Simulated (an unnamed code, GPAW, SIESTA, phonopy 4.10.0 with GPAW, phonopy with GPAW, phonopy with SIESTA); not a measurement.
# SnSe2 (P-3m1): modes at Γ in several programs

Is this structure of SnSe2 (P-3m1) stable at the zone centre, and do the programs agree?

Main program and level: GPAW 26.7.0; DFT LDA, scalar-relativistic, plane waves, GPAW PAW setups (first level).

## Step 1: The starting structure

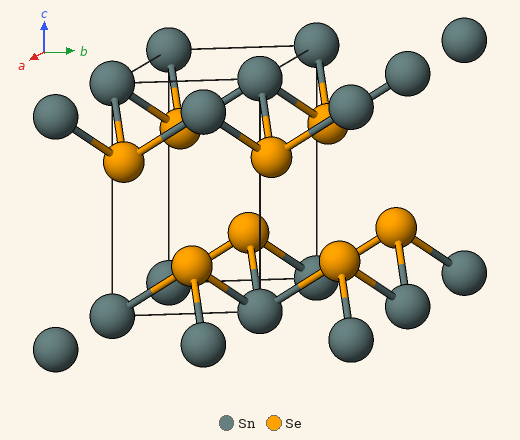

Start, viewed slightly off an axis; tin teal, selenium orange. 2×2×1 cells are drawn. Bonds to atoms that aren't drawn are left out. Some periodic images of atoms are drawn too.

## Step 2: A first look

A cheap run with smearing and empty bands tells whether the crystal has a gap, which sets the smearing width and the k meshes later on.

This step: DFT LDA, scalar-relativistic, plane waves, PAW (unnamed code).

input.yaml reads:

```yaml
crystal:
  lattice:
    - [3.811, 0.0, 0.0]
    - [-1.9055, 3.3004228138, 0.0]
    - [0.0, 0.0, 6.136]
  atoms:
    - { symbol: Sn, position: [0.0, 0.0, 0.0] }
    - { symbol: Se, position: [0.3333333333, 0.6666666667, 0.249] }
    - { symbol: Se, position: [0.6666666667, 0.3333333333, 0.751] }
kpoints:
  mp_grid: { grid: [6, 6, 4] }
hamiltonian:
  xc: lda
scf:
  occupations: { method: gaussian, width: 0.1 }
output:
  forces: true
  stress: true
  eigenvalues: true
```

Launch:

```bash
$ dft run input.yaml --threads 4 --pin off --max-ram 9216MiB --backend cpu --events-out ev --progress --plain --runs-dir out
```

Numbers of over 12 decimals in the logs are rounded to 6 here.

Log:

```text
Engine: dft, x86_64-unknown-linux-gnu
Pseudopotentials: kind: paw
Pseudopotential: Sn, paw, valence charge 14, recommended cutoff 420 eV (normal), Sn.paw
Pseudopotential: Se, paw, valence charge 16, recommended cutoff 420 eV (normal), Se.paw
Functional definition: SPW92
  exchange = slater_x
  correlation = pw_c
Crystal: 3 atoms, lattice volume = 77.178 Å³
Basis set: ecut = 420 eV, 1485 PW (Γ)
Bands: 28, of which v1, the nominal top of the filled ones, is band 23 counted from 1 (22 counted from 0)
Symmetry: 12 space group operations
Space group: P-3m1 (ITA 164), of the structure as read, at distance tolerance 4.3e-5 Å
k-points: 24 of 144
Non-local potential: Sn, projectors of the file, l = 0: 2, l = 1: 2, l = 2: 2, l = 3: 2
Non-local potential: Se, projectors of the file, l = 0: 2, l = 1: 2, l = 2: 3, l = 3: 1
PAW form: soft (Blöchl's): semilocal exchange-correlation on the pseudo side does not see the compensation charge
[...]
E_smearing   = -0.000000  (= −TS)
  E_closure    = -0.000000  (closes the sum)
  Σ components = -16646.981879   (vs F -16646.981879, Δ=0.00e0)
--- Forces (eV/Å), atoms counted from 1 ---
  atom   1  Sn     0.00000000     0.00000000     0.00000000
  atom   2  Se     0.00000000     0.00000000     0.46930745
  atom   3  Se    -0.00000000    -0.00000000    -0.46930745
  max |Σ_I F_I| component: 4.20e-30 eV/Å
--- Stress (GPa, compression-positive) ---
        0.321601       0.000000      -0.000000
        0.000000       0.321601       0.000000
       -0.000000       0.000000       1.837909
  P = ⅓ Tr σ = 0.8270 GPa (8.270 kbar)
--- Band table (eV; the first three rows and the last of 24) ---
  k-point 0: bands = [... 19 lower, 7.1150, 7.4414, 7.4414, 7.8140, 8.6921, 10.6174, 12.3613, 12.3613, ... 1 higher]
  k-point 1: bands = [... 19 lower, 7.0625, 7.0625, 7.5263, 7.5263, 9.6107, 10.6195, 12.2210, 12.2210, ... 1 higher]
  k-point 2: bands = [... 19 lower, 7.0247, 7.0247, 7.5977, 7.5977, 10.1354, 10.5728, 12.0880, 12.0880, ... 1 higher]
  k-point 23: bands = [... 19 lower, 3.5750, 4.0650, 7.4556, 7.4556, 10.2645, 12.4230, 12.4230, 13.9206, ... 1 higher]
[key lines of the parts left out:]
SCF converged after 7 iterations
Free energy (F): -16646.981879 eV
Fermi energy:    8.149337 eV
```

Run time: 1.7 s. Hardware: 4 threads of Intel Xeon Platinum 8488C (Sapphire Rapids), shared host; peak memory 0.44 GiB.

Numbers from this step:

* pressure: 0.8270 GPa
* volume per atom: 25.73 Å³
* gap on the k-mesh: 0.6880 eV

A gap of 0.69 eV opens on this mesh, so the crystal is taken as an insulator; the start stands at 0.83 GPa.

## Step 3: Relaxing the cell, GPAW LDA

A level has its own equilibrium cell, which is sought here; levels that aren't relaxed below take the first one's cell. Plane waves don't move with the atoms and converge with the cutoff; the PAW setups add fixed atomic parts.

This step: DFT LDA, scalar-relativistic, plane waves, GPAW PAW setups (GPAW 26.7.0).

relax.py reads:

```python
import os
import numpy as np
from ase.io import read, write
from gpaw import GPAW, PW, FermiDirac
from ase.constraints import FixSymmetry
from ase.optimize import BFGS
from ase.filters import FrechetCellFilter

def calculator(label):
    return GPAW(mode=PW(650), xc='LDA', kpts={'size': (9, 9, 4), 'gamma': True}, occupations=FermiDirac(0.01),
                convergence={'forces': 1e-4, 'density': 1e-7}, maxiter=200, txt=label + '.txt')

atoms = read('POSCAR')
atoms.set_constraint(FixSymmetry(atoms, symprec=1e-3))
atoms.calc = calculator('relax')
opt = BFGS(FrechetCellFilter(atoms), trajectory='relax.traj')
if not opt.run(fmax=0.002, steps=80):
    raise RuntimeError('relaxation not converged')
print('cell', atoms.cell.cellpar().round(4), 'volume per atom', round(atoms.get_volume() / len(atoms), 4))
```

POSCAR reads:

```
Sn Se
 1.0000000000000000
     3.8109999999999999    0.0000000000000000    0.0000000000000000
    -1.9055000000000000    3.3004228138000000    0.0000000000000000
     0.0000000000000000    0.0000000000000000    6.1360000000000001
 Sn  Se 
   1   2
Direct
  0.0000000000000000  0.0000000000000000  0.0000000000000000
  0.3333333333000000  0.6666666667000000  0.2490000000000000
  0.6666666667000000  0.3333333333000000  0.7510000000000000
```

Launch:

```bash
$ mpirun -n 4 gpaw python relax.py
```

Log:

```text
[clock times left out]
Step          Energy          fmax
BFGS:    0      -14.006525        0.452621
BFGS:    1      -14.012775        0.368745
BFGS:    2      -14.024966        0.163528
BFGS:    3      -14.026125        0.155934
BFGS:    4      -14.031435        0.175072
BFGS:    5      -14.032238        0.129017
[...]
BFGS:   11      -14.041573        0.046632
BFGS:   12      -14.041756        0.006295
BFGS:   13      -14.041761        0.000478
cell [  3.7963   3.7963   5.8858  90.      90.     120.    ] volume per atom 24.4873
cell [  3.7963   3.7963   5.8858  90.      90.     120.    ] volume per atom 24.4873
cell [  3.7963   3.7963   5.8858  90.      90.     120.    ] volume per atom 24.4873
cell [  3.7963   3.7963   5.8858  90.      90.     120.    ] volume per atom 24.4873
```

The steps of the relaxation:

```csv
step,energy less that of the first step (eV),largest force (eV/Å),volume (Å³)
1,0.0000,0.4526,77.18
2,-0.0062,0.3683,77.28
3,-0.0184,0.0453,77.50
4,-0.0196,0.0246,77.35
5,-0.0249,0.0277,75.98
6,-0.0257,0.0047,75.57
7,-0.0262,0.0407,75.32
8,-0.0269,0.0706,75.07
9,-0.0287,0.1170,74.49
10,-0.0313,0.1382,73.75
11,-0.0338,0.1040,73.27
12,-0.0350,0.0393,73.33
13,-0.0352,0.0049,73.45
14,-0.0352,0.0000,73.46
```

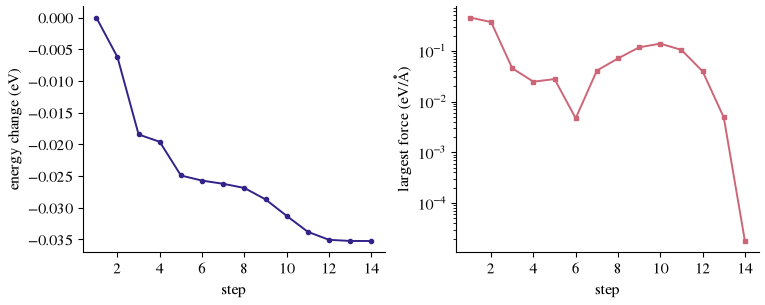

Energy and largest force along the relaxation.

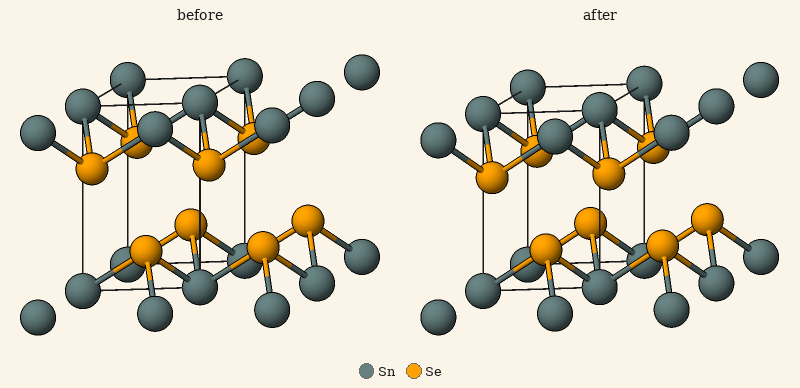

Before and after, at one scale. Bonds to atoms that aren't drawn are left out.

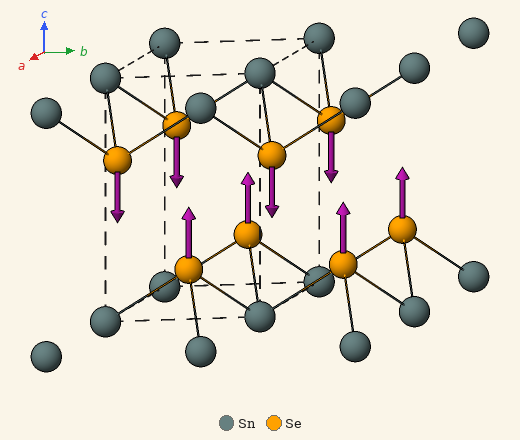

Displacements in the relaxation, exaggerated, measured against the changing cell; the longest in the cell stands for 0.11 Å. Bonds to atoms that aren't drawn are left out. 2×2×1 cells are drawn. Some periodic images of atoms are drawn too.

```csv
"conventional cell, symmetrised",before,after,change
a (Å),3.811,3.796,-0.4 %
b (Å),3.811,3.796,-0.4 %
c (Å),6.136,5.886,-4.1 %
volume (Å³/atom),25.73,24.49,-4.8 %
```

The atoms that moved most (Å, as changes of fractional coordinates times the final cell):

```csv
atom,dx,dy,dz,length
Se2,0.000,0.000,0.110,0.110
Se3,0.000,0.000,-0.110,0.110
```

The relaxed structure:

```xyz
3
Lattice="3.7963 0.0000 0.0000 -1.8982 3.2877 0.0000 0.0000 0.0000 5.8858" Properties=species:S:1:pos:R:3 pbc="T T T"
Sn    0.0000    0.0000    0.0000
Se    0.0000    2.1918    1.5757
Se    1.8982    1.0959    4.3102
```

Numbers from this step:

```yaml
volume_per_atom: 24.49 Å³
```

The cutoff is raised for this step, since the stress converges more slowly than the forces and a low one would shrink the cell.

## Step 4: Displaced cells, GPAW LDA (own cell)

At the zone centre all cells move alike, so single atoms of the unit cell are moved, by 0.02 Å along the few directions that symmetry leaves unlike.

forces.py reads:

```python
import os
import numpy as np
from ase.io import read, write
from gpaw import GPAW, PW, FermiDirac
from glob import glob
from ase.parallel import parprint, world

def calculator(label):
    return GPAW(mode=PW(600), xc='LDA', kpts={'size': (9, 9, 4), 'gamma': True}, occupations=FermiDirac(0.01),
                convergence={'forces': 1e-4, 'density': 1e-7}, maxiter=200, txt=label + '.txt')

forces = []
for name in sorted(glob('POSCAR-*')):
    atoms = read(name, format='vasp')
    atoms.calc = calculator(name.replace('POSCAR', 'disp'))
    forces.append(atoms.get_forces())
    parprint(name, 'energy', round(atoms.get_potential_energy(), 6), 'eV  largest force', round(float(abs(forces[-1]).max()), 5), 'eV/A', flush=True)
if world.rank == 0:
    np.save('forces.npy', np.array(forces))
```

POSCAR reads:

```
Sn Se
 1.0000000000000000
     3.7963095186898674    0.0000000000000000    0.0000000000000000
    -1.8981547843449336    3.2877004693803435    0.0000000000000000
     0.0000000000000000    0.0000000000000000    5.8858279000000007
 Sn  Se 
   1   2
Direct
  0.0000000000000000  0.0000000000000000  0.0000000000000000
  0.3333333333333334  0.6666666666666667  0.2677029000000000
  0.6666666666666666  0.3333333333333334  0.7322971000000000
```

displace.py reads:

```python
import phonopy
from phonopy.interface.calculator import read_crystal_structure, write_supercells_with_displacements

cell, info = read_crystal_structure('POSCAR', interface_mode='vasp')
ph = phonopy.Phonopy(cell, supercell_matrix=[1, 1, 1], primitive_matrix='P')
ph.generate_displacements(distance=0.02)
write_supercells_with_displacements('vasp', ph.supercell, ph.supercells_with_displacements)
ph.save('phonopy_disp.yaml')
print(len(ph.supercells_with_displacements), 'displaced supercells of', len(ph.supercell), 'atoms')
```

Launch:

```bash
$ python displace.py
$ mpirun -n 4 gpaw python forces.py
```

Log:

```text
POSCAR-001 energy -14.038981 eV  largest force 0.24712 eV/A
POSCAR-002 energy -14.039975 eV  largest force 0.13962 eV/A
POSCAR-003 energy -14.039938 eV  largest force 0.14418 eV/A
```

Numbers from this step:

| Item | Value |
| --- | --- |
| net force left over, by displaced cell | 0, 0, 0 eV/Å |

The largest force components lie between 0.14 and 0.25 eV/Å.

## Step 5: Force constants by phonopy, GPAW LDA (own cell)

Forces over shifts give the constants, symmetry fills in the rest, and the drift of the forces is removed so that the acoustic modes vanish at Γ.

phonons.py reads:

```python
import numpy as np
import phonopy

ph = phonopy.load('phonopy_disp.yaml', produce_fc=False, is_nac=False)
f = np.load('forces.npy')
ph.forces = f - f.mean(axis=1, keepdims=True)
ph.produce_force_constants()
ph.symmetrize_force_constants()
ph.run_qpoints([[0, 0, 0]])
print('THz', np.round(ph.qpoints.frequencies[0], 3))
ph.set_irreps([0, 0, 0], degeneracy_tolerance=0.05)
ph.show_irreps()
```

Launch:

```bash
$ python phonons.py
```

Log:

```text
THz [-0.    -0.     0.     3.837  3.837  4.353  4.353  5.432  7.282]

-------------------------------
  Irreducible representations
-------------------------------
q-point: [0. 0. 0.]
Point group: -3m
Point group at q-point: -3m

Original rotation matrices:

     1         2         3         4         5         6
 --------  --------  --------  --------  --------  --------
  1  0  0  -1  0  0   0 -1  0   0  1  0  -1  1  0   1 -1  0
  0  1  0   0 -1  0   1 -1  0  -1  1  0  -1  0  0   1  0  0
  0  0  1   0  0 -1   0  0  1   0  0 -1   0  0  1   0  0 -1

     7         8         9        10        11        12
 --------  --------  --------  --------  --------  --------
  0  1  0   0 -1  0   1 -1  0  -1  1  0  -1  0  0   1  0  0
  1  0  0  -1  0  0   0 -1  0   0  1  0  -1  1  0   1 -1  0
  0  0 -1   0  0  1   0  0 -1   0  0  1   0  0 -1   0  0  1

Transformation matrix:

 1.000  0.000  0.000
 0.000  1.000  0.000
 0.000  0.000  1.000

Rotation matrices after transformation matrix:

     E         i        C3        S6        C3        S6
 --------  --------  --------  --------  --------  --------
  1  0  0  -1  0  0   0 -1  0   0  1  0  -1  1  0   1 -1  0
  0  1  0   0 -1  0   1 -1  0  -1  1  0  -1  0  0   1  0  0
  0  0  1   0  0 -1   0  0  1   0  0 -1   0  0  1   0  0 -1

    C2'       sgd       C2'       sgd       C2'       sgd
 --------  --------  --------  --------  --------  --------
  0  1  0   0 -1  0   1 -1  0  -1  1  0  -1  0  0   1  0  0
  1  0  0  -1  0  0   0 -1  0   0  1  0  -1  1  0   1 -1  0
  0  0 -1   0  0  1   0  0 -1   0  0  1   0  0 -1   0  0  1

Character table:

  1 (  -0.000): Not found. Try adjusting tolerance value in IRREPS.
    ( 3,   0.0) ( 3, 180.0) ( 0,   0.0) ( 0,   0.0) ( 0,   0.0) ( 0,   0.0)
    ( 1, 180.0) ( 1,   0.0) ( 1, 180.0) ( 1,   0.0) ( 1, 180.0) ( 1,   0.0)

  4 (   3.837): Eg
    ( 2,   0.0) ( 2,   0.0) ( 1, 180.0) ( 1, 180.0) ( 1, 180.0) ( 1, 180.0)
    ( 0,   0.0) ( 0,   0.0) ( 0,   0.0) ( 0,   0.0) ( 0,   0.0) ( 0,   0.0)

  6 (   4.353): Eu
    ( 2,   0.0) ( 2, 180.0) ( 1, 180.0) ( 1,   0.0) ( 1, 180.0) ( 1,   0.0)
    ( 0,   0.0) ( 0,   0.0) ( 0,   0.0) ( 0,   0.0) ( 0,   0.0) ( 0,   0.0)

  8 (   5.432): A1g
    ( 1,   0.0) ( 1,   0.0) ( 1,   0.0) ( 1,   0.0) ( 1,   0.0) ( 1,   0.0)
    ( 1,   0.0) ( 1,   0.0) ( 1,   0.0) ( 1,   0.0) ( 1,   0.0) ( 1,   0.0)

  9 (   7.282): A2u
    ( 1,   0.0) ( 1, 180.0) ( 1,   0.0) ( 1, 180.0) ( 1,   0.0) ( 1, 180.0)
    ( 1, 180.0) ( 1,   0.0) ( 1, 180.0) ( 1,   0.0) ( 1, 180.0) ( 1,   0.0)
```

Worked out from the results:

| Property | Result |
| --- | --- |
| highest optical zone-centre mode (no LO-TO term) | 242.9 cm⁻¹ |
| lowest optical zone-centre mode | 128.0 cm⁻¹ |

No LO-TO term; unit eigenvectors of the mass-weighted matrix. Modes at Γ, with each element's share of the kinetic energy:

```csv
mode,frequency (cm⁻¹),Sn %,Se %
1,0.0,43,57
2,0.0,43,57
3,0.0,43,57
4,128.0,0,100
5,128.0,0,100
6,145.2,57,43
7,145.2,57,43
8,181.2,0,100
9,242.9,57,43
```

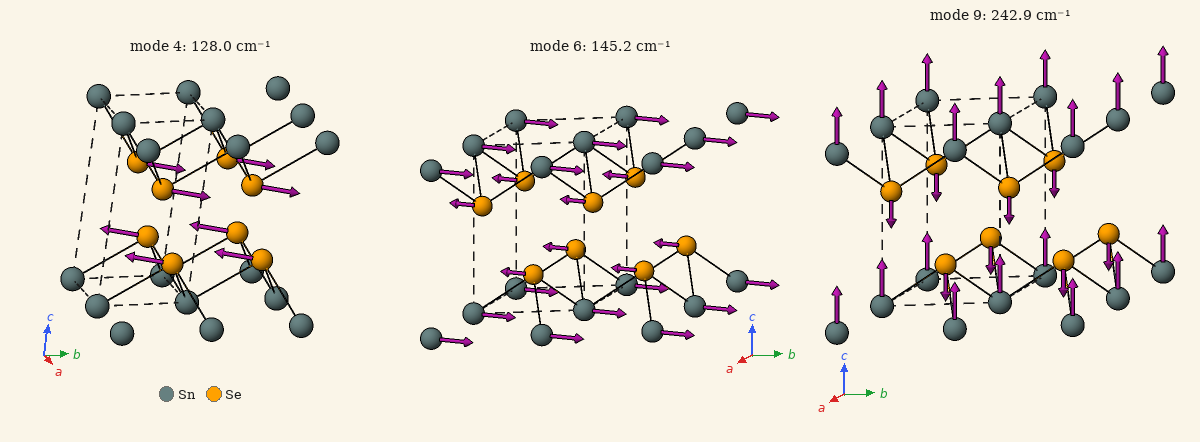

Displacement patterns of modes 4, 6 and 9 at Γ; arrows are exaggerated. Bonds to atoms that aren't drawn are left out. 2×2×1 cells are drawn. Some periodic images of atoms are drawn too.

The lowest optical mode at Γ lies at 128 cm⁻¹.

## Step 6: The level's own cell, SIESTA LDA DZP

A level has its own equilibrium cell, which is sought here; levels that aren't relaxed below take the first one's cell. Strictly confined atomic orbitals (DZP) keep the basis small; forces then carry an error of the basis and a ripple from the real-space grid.

This step: DFT LDA, numerical atomic orbitals (DZP), PseudoDojo norm-conserving pseudopotentials converted to PSML (SIESTA 5.4.2).

relax.py reads:

```python
import os
import numpy as np
from ase.io import read, write
from ase.units import Rydberg
from ase.calculators.siesta import Siesta
from ase.calculators.siesta.parameters import Species
from ase.constraints import FixSymmetry
from ase.optimize import BFGS
from ase.filters import FrechetCellFilter

def calculator(label):
    return Siesta(label='siesta', directory=label, command='mpirun -n 4 siesta < PREFIX.fdf > PREFIX.out', xc='PW92', basis_set='DZP',
                  energy_shift=0.005 * Rydberg, mesh_cutoff=800 * Rydberg, spin='non-polarized', pseudo_path=os.path.abspath('pseudo'), symlink_pseudos=True,
                  species=[Species(symbol=e, basis_set='DZP', pseudopotential=e + '.psml') for e in ['Sn', 'Se']],
                  fdf_arguments={'kgrid.MonkhorstPack': ['9 0 0 0.0', '0 9 0 0.0', '0 0 4 0.0'], 'SCF.DM.Tolerance': 1e-6, 'MaxSCFIterations': 200, 'SCF.MustConverge': True,
                                 'ElectronicTemperature': '0.01 eV', 'SCF.Mixer.Weight': 0.2, 'SCF.Mixer.History': 8, 'Diag.ParallelOverK': True,
                                 'Grid.CellSampling': ['0.5 0.5 0.0', '0.5 0.0 0.5', '0.0 0.5 0.5']})

atoms = read('POSCAR')
atoms.set_constraint(FixSymmetry(atoms, symprec=1e-3))
atoms.calc = calculator('relax')
opt = BFGS(FrechetCellFilter(atoms), trajectory='relax.traj')
if not opt.run(fmax=0.002, steps=80):
    raise RuntimeError('relaxation not converged')
print('cell', atoms.cell.cellpar().round(4), 'volume per atom', round(atoms.get_volume() / len(atoms), 4))
```

POSCAR is that of step 4.

Launch:

```bash
$ python relax.py
```

Log:

```text
[clock times left out]
Step          Energy          fmax
BFGS:    0    -8731.831296        0.591375
BFGS:    1    -8731.851149        0.436558
BFGS:    2    -8731.875724        0.104963
BFGS:    3    -8731.876191        0.080472
BFGS:    4    -8731.876795        0.104157
BFGS:    5    -8731.877602        0.105199
[...]
BFGS:   18    -8731.881541        0.021392
BFGS:   19    -8731.881610        0.011505
BFGS:   20    -8731.881625        0.001362
cell [  3.8877   3.8877   5.6727  90.      90.     120.    ] volume per atom 24.7507
```

Step by step:

```csv
step,energy less that of the first step (eV),largest force (eV/Å),volume (Å³)
1,0.0000,0.5541,73.46
2,-0.0199,0.3934,74.07
3,-0.0444,0.0054,75.79
4,-0.0449,0.0326,75.98
5,-0.0455,0.0490,76.21
6,-0.0463,0.0435,76.46
7,-0.0469,0.0106,76.58
8,-0.0471,0.0180,76.53
9,-0.0471,0.0312,76.45
10,-0.0472,0.0405,76.35
11,-0.0475,0.0569,76.08
12,-0.0479,0.0655,75.74
13,-0.0489,0.0635,74.94
14,-0.0494,0.0447,74.58
15,-0.0498,0.0166,74.79
16,-0.0499,0.0076,74.82
17,-0.0498,0.0509,74.61
18,-0.0501,0.0055,74.70
19,-0.0502,0.0081,74.53
20,-0.0503,0.0057,74.38
21,-0.0503,0.0014,74.25
```

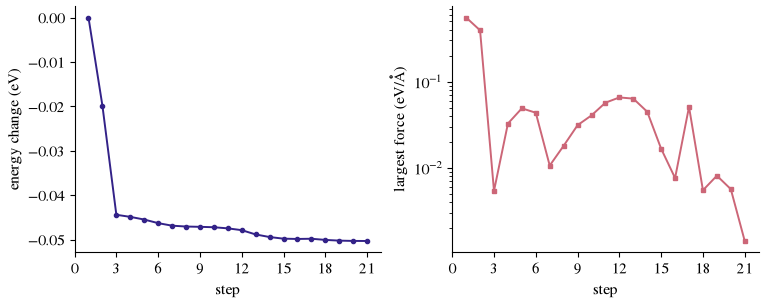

Energy and largest force along the relaxation.

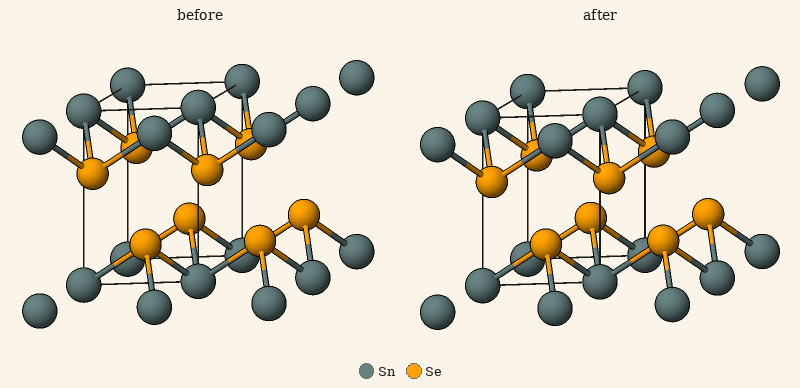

The structure before and after the relaxation, drawn at the same scale. Bonds to atoms that aren't drawn are left out.

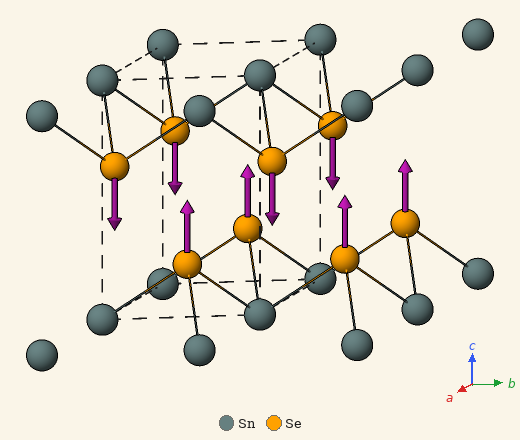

Displacements in the relaxation, exaggerated, measured against the changing cell; the longest in the cell stands for 0.09 Å. Bonds to atoms that aren't drawn are left out. 2×2×1 cells are drawn. Some periodic images of atoms are drawn too.

```csv
"conventional cell, symmetrised",before,after,change
a (Å),3.796,3.888,+2.4 %
b (Å),3.796,3.888,+2.4 %
c (Å),5.886,5.673,-3.6 %
volume (Å³/atom),24.49,24.75,+1.1 %
```

The atoms that moved most (Å, as changes of fractional coordinates times the final cell):

```csv
atom,dx,dy,dz,length
Se3,0.000,0.000,-0.087,0.087
Se2,0.000,0.000,0.087,0.087
```

Final coordinates:

```xyz
3
Lattice="3.8877 0.0000 0.0000 -1.9439 3.3669 0.0000 0.0000 0.0000 5.6727" Properties=species:S:1:pos:R:3 pbc="T T T"
Sn    0.0000    0.0000    0.0000
Se    0.0000    2.2446    1.6053
Se    1.9439    1.1223    4.0674
```

Numbers from this step:

```
volume per atom : 24.75 Å³
```

Its volume is 1.1 % above that of the first level.

[end of part 1 of 2]

[Host names and launcher messages were left out of these logs when they were recorded.]

[Logs are printed without paths, hosts, clocks, repeated set-up lines and the standing remarks that a program may print on its own settings, such as how far it seeks lower states.]

[Hosts, paths, dates, database ids (printed as entryN), source tags and the programs' standing remarks are cut or masked in the printed files.]
